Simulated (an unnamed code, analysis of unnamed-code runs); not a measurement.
# A hop of Be in Be2C (Fm-3m), charge 0, part 4 of 4

How high is the barrier when Be changes place in Be2C (Fm-3m)? The case: V_Be hop (3.1 Å), charge 0, in a cell of 48 host atoms with 1 Be taken out.

unnamed code; plane-wave PAW DFT, PBE; nudged elastic band between two relaxed defect structures.

So far, barrier forward (eV): step 4 (nudged elastic band, charge 0) 2.87.

## 5. Single point at the top of the path, PBE

A single point at the top of the band gives the levels near the gap and the populations there.

This step: plane-wave PAW DFT, PBE; single point of a defect supercell on a structure of the PBE path.

Contents of q0.top.probe/input.yaml:

```yaml
crystal:
  lattice:
    - [-4.32839412, 4.32839412, 4.32839412]
    - [4.32839412, -4.32839412, 4.32839412]
    - [4.32839412, 4.32839412, -4.32839412]
  atoms:
    - { symbol: Be, position: [-0.00036411, -0.00694801, 0.24837376] }
    - { symbol: Be, position: [0.04552759, 0.29524244, 0.24840842] }
[... 4 atom lines left out ...]
    - { symbol: Be, position: [0.25370355, 0.74390242, 0.24847623] }
[... 2 atom lines left out ...]
    - { symbol: Be, position: [0.49420003, 0.50340806, 0.24847632] }
[... 6 atom lines left out ...]
    - { symbol: Be, position: [0.01560323, 0.26530428, 0.50419832] }
    - { symbol: Be, position: [0.00242072, 0.52294974, 0.24776047] }
[... 2 atom lines left out ...]
    - { symbol: Be, position: [0.27324031, 0.25213093, 0.24775997] }
[... 6 atom lines left out ...]
    - { symbol: Be, position: [0.7596132, 0.0093144, -0.00812264] }
[... 3 atom lines left out ...]
    - { symbol: C, position: [0.00572158, -0.00250309, 0.00744921] }
[... 1 atom line left out ...]
    - { symbol: C, position: [-0.01134831, 0.49619277, 0.48909915] }
[... 2 atom lines left out ...]
    - { symbol: C, position: [0.2464936, 0.23835527, 0.48910625] }
    - { symbol: C, position: [0.25206065, 0.5017632, 0.2483563] }
[... 6 atom lines left out ...]
    - { symbol: C, position: [0.74780031, 0.25542763, 0.00745611] }
[... 1 atom line left out ...]
    - { symbol: C, position: [0.74753696, 0.7506879, 0.50107692] }
basis:
  ecutwfc: 420
  xc_grid: 2
hamiltonian:
  xc: pbe
kpoints:
  mp_grid: { grid: [1, 1, 1] }
scf:
  occupations: { method: fermi_dirac, width: 0.01 }
  max_iter: 80
output:
  forces: true
  eigenvalues: true
  eigenstates: { localisation: true }
  populations: true
  write_density: true
  write_potential: true
  volumetric_format: npy
  elf: true
checkpoint:
  write: "../q0.top.probe.run"
  compress: false
  write_wavefunctions: false
  write_every: 100000
```

Run with:

```
$ dft run input.yaml --threads 4 --pin off --max-ram 7536MiB --backend cpu --events-out ev --progress --plain --runs-dir out
```

Numbers of over 12 decimals in the logs are rounded to 6 here.

Log:

```text
[...]
Warning: the atoms were moved onto the symmetric positions of the space group found under crystal.symmetry.tolerance 1.0e-5 (fractional; [...]
[...]
Crystal: 47 atoms, lattice volume = 324.370 Å³
Basis set: ecut = 420 eV, 6363 PW (Γ), exchange–correlation on 108×108×108 points (8 copies of the dense FFT grid, shifted against one another)
Bands: 110, of which v1, the nominal top of the filled ones, is band 63 counted from 1 (62 counted from 0)
Symmetry: 2 space group operations
[...]
k-points: 1
[...]
SCF iter   1: F=—  HF=-6894.092779 eV  |F-HF|=—  |Δ(HF+E_count)|=         —  Δρ=1.04e-2  dr2=2.45e-1  ethr=1.77e-3  ⟨swp⟩=7.0  Hψ=635  notcnv=0  defer=21
[...]
SCF iter   8: F=-6894.009173 eV  HF=-6894.009173 eV  |F-HF|=6.38e-10  |Δ(HF+E_count)|=   5.28e-9  Δρ=2.32e-6  dr2=1.66e-8  ethr=7.94e-11  ⟨swp⟩=22.0  Hψ=1041  notcnv=0
[...]
[... 3 atoms left out ...]
  atom  32  C      0.00240124    -0.00046336     0.00027508
  [... 1 atom left out ...]
  atom  34  C     -0.00125646    -0.00165675    -0.00037961
  [... 2 atoms left out ...]
  atom  37  C     -0.00165675    -0.00125646    -0.00037961
  atom  38  C     -0.00069229    -0.00069229     0.00050871
  [... 6 atoms left out ...]
  atom  45  C     -0.00046336     0.00240124     0.00027508
  [... 2 atoms left out ...]
  max |Σ_I F_I| component: 4.51e-5 eV/Å
--- Band table (eV) ---
[...]
--- Löwdin populations: 47 sites ---
  site symbol       q [e]
     0     Be      0.5544
     1     Be      0.5926
  [... 14 atoms left out ...]
    16     Be      0.5564
    17     Be      0.5732
  [... 2 atoms left out ...]
    20     Be      0.5732
  [... 6 atoms left out ...]
    27     Be      0.5563
  [... 3 atoms left out ...]
    31      C      6.2139
  [... 1 atom left out ...]
    33      C      6.2133
  [... 2 atoms left out ...]
    36      C      6.2133
    37      C      6.1632
  [... 6 atoms left out ...]
    44      C      6.2139
  [... 2 atoms left out ...]
  spilling = 0.070657 (of n_electrons = 126.000000)
[key lines of the parts left out:]
SCF converged after 8 iterations
Free energy (F): -6894.009173 eV
Fermi energy:    9.437508 eV
```

Wall time 2 s (4 threads of Arm Neoverse V1, shared host); peak memory 0.45 GiB.

This step gave:

```
free energy : -6894.0092 eV
```

From eigenstates.tsv, first k-point; energies on the run's zero. The participation number counts the atoms that a state is spread over, of 47; bands count from 0.

```tsv
spin	band	energy (eV)	occupation	participation	largest share on	share
both	57	7.496	2.00	29.5	C32	0.06
both	58	7.512	2.00	19.6	C44	0.14
both	59	7.827	2.00	17.9	C32	0.11
both	60	7.946	2.00	13.2	C38	0.23
both	61	9.267	2.00	26.7	C38	0.05
both	62	9.326	2.00	26.9	C32	0.05
both	63	9.549	0.00	23.8	C38	0.08
both	64	10.422	0.00	37.3	Be2	0.09
both	65	10.648	0.00	45.1	Be23	0.03
both	66	10.736	0.00	43.7	Be18	0.03
both	67	13.231	0.00	23.1	Be2	0.14
```

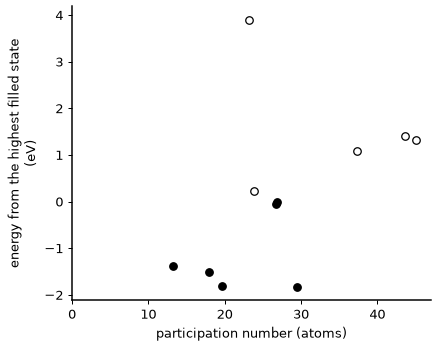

States next to the filling edge at the first k-point: energy against spread. Filled marks are occupied, open marks empty.

Under PBE at the zone centre alone, the highest filled state is spread over 27 of 47 atoms, and the lowest empty one, 0.22 eV above it, is spread over 24 of 47 atoms.

Valence electrons by atom (Löwdin), nearest atoms first, with the excess over far atoms of the same element, which can also hold differences between inequivalent host sites (the log counts sites from 0):

```tsv
atom	distance from the centre (Å)	electrons	excess
Be2	0.68	0.593	0.030
C38	1.11	6.163	-0.079
Be18	1.66	0.573	0.011
Be21	1.66	0.573	0.011
C34	2.42	6.213	-0.029
C37	2.42	6.213	-0.029
C45	2.43	6.214	-0.028
C32	2.43	6.214	-0.028
```

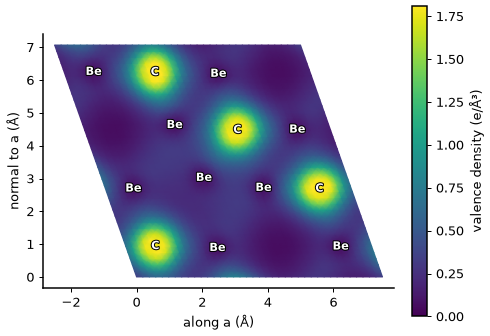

Valence density in the ab plane at fractional z = 0.250, through the centre, with atoms of Be and C within 0.45 Å of it. It is the smooth field of the valence electrons, not physical close to the nuclei.

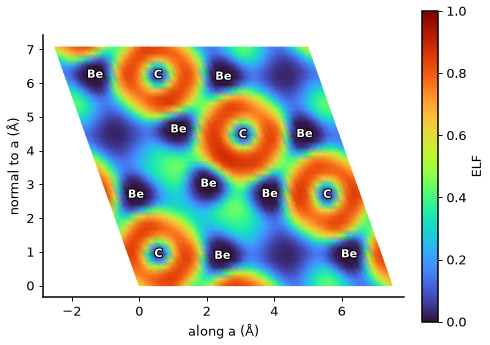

ELF in the ab plane at fractional z = 0.250, through the centre, with atoms of Be and C within 0.45 Å of it. It is the smooth field of the valence electrons, not physical close to the nuclei.

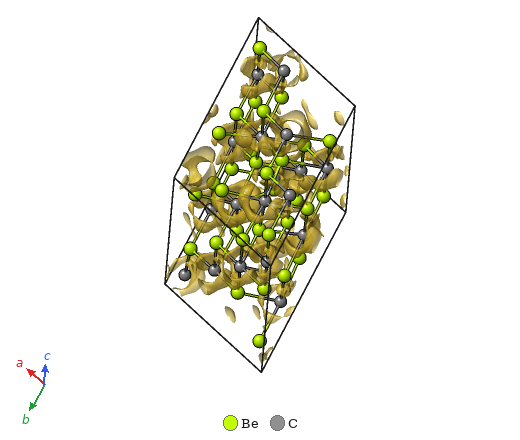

Surface of ELF = 0.81.

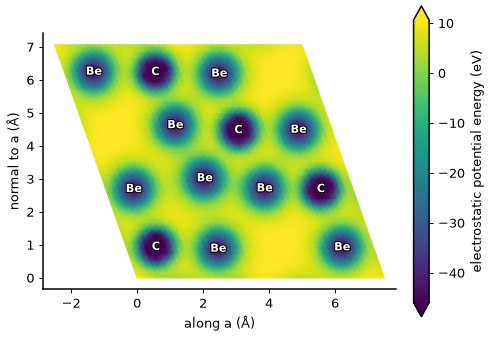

Electrostatic potential energy in the ab plane at fractional z = 0.250, through the centre, with atoms of Be and C within 0.45 Å of it. With pseudopotentials it is smooth inside the atoms' cores, unlike the true potential.

The distance between the highest filled and the lowest empty level goes from 0.20 eV at the start to 0.22 eV at the top.

## 6. Band with another choice: loose force tolerance

A loose tolerance shows how early the barrier settles.

This step: plane-wave PAW DFT, PBE; nudged elastic band between two relaxed defect structures.

Contents of q0.try1/input.yaml:

```yaml
crystal:
  lattice:
    - [-4.32839412, 4.32839412, 4.32839412]
    - [4.32839412, -4.32839412, 4.32839412]
    - [4.32839412, 4.32839412, -4.32839412]
  atoms:
    - { symbol: Be, position: [0.00156694, -0.00141179, 0.25144717] }
    - { symbol: Be, position: [0.00149344, 0.25115832, -0.00123774] }
    - { symbol: Be, position: [-0.00646426, 0.49577951, 0.74131915] }
    - { symbol: Be, position: [-0.00657448, 0.74100098, 0.49595396] }
    - { symbol: Be, position: [0.24663263, -0.00404343, -0.00377335] }
    - { symbol: Be, position: [0.24610323, 0.24316945, 0.74125188] }
    - { symbol: Be, position: [0.24606022, 0.741024, 0.24332492] }
    - { symbol: Be, position: [0.49879625, -0.00645015, 0.74868206] }
    - { symbol: Be, position: [0.4913211, 0.24314113, 0.49598313] }
    - { symbol: Be, position: [0.49146064, 0.49579021, 0.2434399] }
    - { symbol: Be, position: [0.49872992, 0.74843868, -0.00621465] }
    - { symbol: Be, position: [0.74630403, -0.00405107, 0.49654646] }
    - { symbol: Be, position: [0.74888012, 0.25120422, 0.25140677] }
    - { symbol: Be, position: [0.74640087, 0.49624368, -0.0036805] }
    - { symbol: Be, position: [0.74389415, 0.74845183, 0.74863885] }
    - { symbol: Be, position: [0.00255794, 0.00272223, 0.75248741] }
    - { symbol: Be, position: [0.02442173, 0.27406988, 0.50301484] }
    - { symbol: Be, position: [0.02447856, 0.50280212, 0.27439355] }
    - { symbol: Be, position: [0.00258362, 0.75234044, 0.00300148] }
    - { symbol: Be, position: [0.25313649, -0.00124498, 0.50303031] }
    - { symbol: Be, position: [0.25311676, 0.27405028, 0.27430866] }
    - { symbol: Be, position: [0.2531491, 0.50279028, -0.00109186] }
    - { symbol: Be, position: [0.25267507, 0.73771507, 0.73794607] }
    - { symbol: Be, position: [0.50258226, 0.00275497, 0.25247571] }
    - { symbol: Be, position: [0.50263323, 0.25225802, 0.00297164] }
    - { symbol: Be, position: [0.48819589, 0.50238349, 0.73811086] }
    - { symbol: Be, position: [0.48805904, 0.73771795, 0.50257844] }
    - { symbol: Be, position: [0.75825198, 0.00793933, 0.00813881] }
    - { symbol: Be, position: [0.7530712, 0.2522297, 0.75251745] }
    - { symbol: Be, position: [0.74901844, 0.50278195, 0.50301134] }
    - { symbol: Be, position: [0.75309878, 0.75231142, 0.25247783] }
    - { symbol: C, position: [0.00076646, 0.0011961, 0.00146042] }
    - { symbol: C, position: [0.00154853, 0.25122011, 0.74878574] }
    - { symbol: C, position: [-0.01426471, 0.49908286, 0.49933101] }
    - { symbol: C, position: [0.00160526, 0.74853558, 0.25150239] }
    - { symbol: C, position: [0.24893119, -0.00415392, 0.74860082] }
    - { symbol: C, position: [0.24941322, 0.23545514, 0.4993087] }
    - { symbol: C, position: [0.24945969, 0.49909618, 0.23564029] }
    - { symbol: C, position: [0.24893786, 0.74839118, -0.00393475] }
    - { symbol: C, position: [0.49871297, -0.00413227, 0.49884055] }
    - { symbol: C, position: [0.49888857, 0.25123673, 0.25145663] }
    - { symbol: C, position: [0.49871069, 0.49859042, -0.00397599] }
    - { symbol: C, position: [0.51343291, 0.7630955, 0.76332057] }
    - { symbol: C, position: [0.75155814, 0.0011962, 0.25064554] }
    - { symbol: C, position: [0.75155744, 0.25043931, 0.00146116] }
    - { symbol: C, position: [0.74615001, 0.49861354, 0.7486064] }
    - { symbol: C, position: [0.74616896, 0.7483881, 0.49881212] }
basis:
  ecutwfc: 420
  xc_grid: 2
hamiltonian:
  xc: pbe
kpoints:
  mp_grid: { grid: [1, 1, 1] }
scf:
  occupations: { method: fermi_dirac, width: 0.01 }
  max_iter: 80
output:
  forces: true
neb:
  images: 3
  f_tol: 0.3
  climbing: true
  initial_path: linear
  max_iterations: 30
  order_check: false
  final_atoms:
    - { symbol: Be, position: [-0.00555119, -0.00834497, 0.23798045] }
    - { symbol: Be, position: [0.24707198, 0.49689665, 0.49056455] }
[... 4 atom lines left out ...]
    - { symbol: Be, position: [0.24715766, 0.74206403, 0.2454432] }
[... 9 atom lines left out ...]
    - { symbol: Be, position: [0.00155677, 0.2512734, 0.49570774] }
    - { symbol: Be, position: [0.00110632, 0.48622827, 0.23474553] }
[... 2 atom lines left out ...]
    - { symbol: Be, position: [0.23664668, 0.25087236, 0.2348976] }
[... 5 atom lines left out ...]
    - { symbol: Be, position: [0.50663145, 0.7563534, 0.50489067] }
    - { symbol: Be, position: [0.77274078, 0.02245128, -0.00022652] }
[... 3 atom lines left out ...]
    - { symbol: C, position: [-0.00219567, -0.01608059, -0.00391872] }
[... 1 atom line left out ...]
    - { symbol: C, position: [-0.00266868, 0.49688327, 0.4928266] }
[... 2 atom lines left out ...]
    - { symbol: C, position: [0.24714856, 0.24706083, 0.49279398] }
    - { symbol: C, position: [0.26192633, 0.51163898, 0.26022636] }
[... 6 atom lines left out ...]
    - { symbol: C, position: [0.73410485, 0.24755559, -0.00390434] }
[... 1 atom line left out ...]
    - { symbol: C, position: [0.74913452, 0.74964958, 0.49817272] }
```

Log:

```text
[...]
parallel-image band execution: 3 concurrent image workers
NEB image 0
Crystal: 47 atoms, lattice volume = 324.370 Å³
Basis set: ecut = 420 eV, 6363 PW (Γ), exchange–correlation on 108×108×108 points (8 copies of the dense FFT grid, shifted against one another)
Bands: 110, of which v1, the nominal top of the filled ones, is band 63 counted from 1 (62 counted from 0)
Symmetry: 1 space group operations
k-points: 1
[...]
SCF iter   1: F=—  HF=-6896.950190 eV  |F-HF|=—  |Δ(HF+E_count)|=         —  Δρ=1.01e-2  dr2=1.98e-1  ethr=1.77e-3  ⟨swp⟩=7.0  Hψ=625  notcnv=0  defer=24
[...]
SCF iter   7: F=-6896.883758 eV  HF=-6896.883758 eV  |F-HF|=1.76e-8  |Δ(HF+E_count)|=   4.13e-8  Δρ=3.29e-6  dr2=4.29e-8  ethr=7.94e-11  ⟨swp⟩=4.0  Hψ=301  notcnv=0
SCF 1 converged in 7 iterations: F = -6896.883758 eV  dr2 = 4.29e-8
[...]
NEB image 4
[...]
SCF 2 converged in 7 iterations: F = -6896.883719 eV  dr2 = 4.58e-8
[...]
NEB end point (image 0): max|allowed force component| = 1.046e-2 eV/Å (the criterion of neb.relax_end_points is 6.000e-2)
NEB end point (image 4): max|allowed force component| = 1.278e-2 eV/Å (the criterion of neb.relax_end_points is 6.000e-2)
NEB image 1
[...]
SCF 3 converged in 7 iterations: F = -6892.415589 eV  dr2 = 6.40e-8
NEB image 2
[...]
1    0.9121      1.516307                          1.798e-1
  *   2    1.8238      2.881000                          1.603e-1
      3    2.7360      1.651626                          1.113e-1
      4    3.6494      0.000039                                 —
  climbing-image geometry (image 2):
  cell:  # Å, volume = 324.3698 Å³
    - [-4.32839412, 4.32839412, 4.32839412]
    - [4.32839412, -4.32839412, 4.32839412]
    - [4.32839412, 4.32839412, -4.32839412]
  atoms:
    - { symbol: Be, position: [-0.000961, -0.006184, 0.249072] }
    - { symbol: Be, position: [0.045299, 0.295035, 0.242572] }
    - { symbol: Be, position: [-0.003341, 0.496431, 0.743503] }
    - { symbol: Be, position: [-0.002248, 0.754759, 0.506934] }
    - { symbol: Be, position: [0.246760, -0.010394, -0.009347] }
    - { symbol: Be, position: [0.246731, 0.246360, 0.743504] }
    - { symbol: Be, position: [0.253230, 0.742444, 0.248582] }
    - { symbol: Be, position: [0.501500, 0.001069, 0.753470] }
[...]
- { symbol: Be, position: [0.758496, 0.008192, -0.008768] }
    - { symbol: Be, position: [0.776483, 0.254866, 0.770996] }
    - { symbol: Be, position: [0.749947, 0.501995, 0.496491] }
    - { symbol: Be, position: [0.749202, 0.751983, 0.247841] }
    - { symbol: C, position: [0.005878, -0.001383, 0.007888] }
    - { symbol: C, position: [0.002446, 0.252147, 0.734977] }
    - { symbol: C, position: [-0.010994, 0.496766, 0.489427] }
    - { symbol: C, position: [-0.000282, 0.751919, 0.248264] }
    - { symbol: C, position: [0.251482, 0.001103, 0.748282] }
    - { symbol: C, position: [0.247079, 0.238712, 0.489454] }
    - { symbol: C, position: [0.252111, 0.501806, 0.248408] }
    - { symbol: C, position: [0.248011, 0.744341, -0.004450] }
[...]
- { symbol: C, position: [0.750586, 0.000291, 0.248004] }
    - { symbol: C, position: [0.748934, 0.255589, 0.007912] }
    - { symbol: C, position: [0.751405, 0.501175, 0.748278] }
    - { symbol: C, position: [0.747432, 0.750681, 0.501329] }
[key lines of the parts left out:]
SCF converged after 7 iterations
Free energy (F): -6894.002758 eV
Fermi energy:    9.435380 eV
```

It took 34 s on 4 threads; peak memory 0.85 GiB; 1.7 min of CPU time.

The run converged with other settings, drawn as a test and not checked for convergence; the results below rest on the first set.

What was changed: loose force tolerance.

Its highest image lies 2.88 eV above the start; the sound band gave 2.87 eV.

Here the change did no harm: 2.881 eV against the band's 2.875 eV.

## 7. Results

```yaml
barrier_forward: 2.87 eV
barrier_backward: 2.87 eV
end_less_start: 0.00 eV
hop_length: 3.01 Å
band_iterations_as_the_log_counts_them: 13
```

**Reading.** The top of the band lies 2.87 eV above the start and 2.87 eV above the end, which are alike in energy and neighbours. With an assumed prefactor of 1e13 per second it gives one hop a second along this one path at about 1110 K; whether such hops link up through the crystal wasn't checked. The order of the top as a saddle was not checked for all atoms, so a bent path could be lower. What this leaves open: sampling at the zone centre alone can move energies of charged and open-shell states by tenths of an eV or more in cells of this size; periodic copies of the defect are only 7.5 Å apart.

[Logs are printed without paths, hosts, clocks, repeated set-up lines and the standing remarks that a program may print on its own settings, such as how far it seeks lower states.]

[Hosts, paths, dates, database ids (printed as entryN), source tags and the programs' standing remarks are cut or masked in the printed files.]
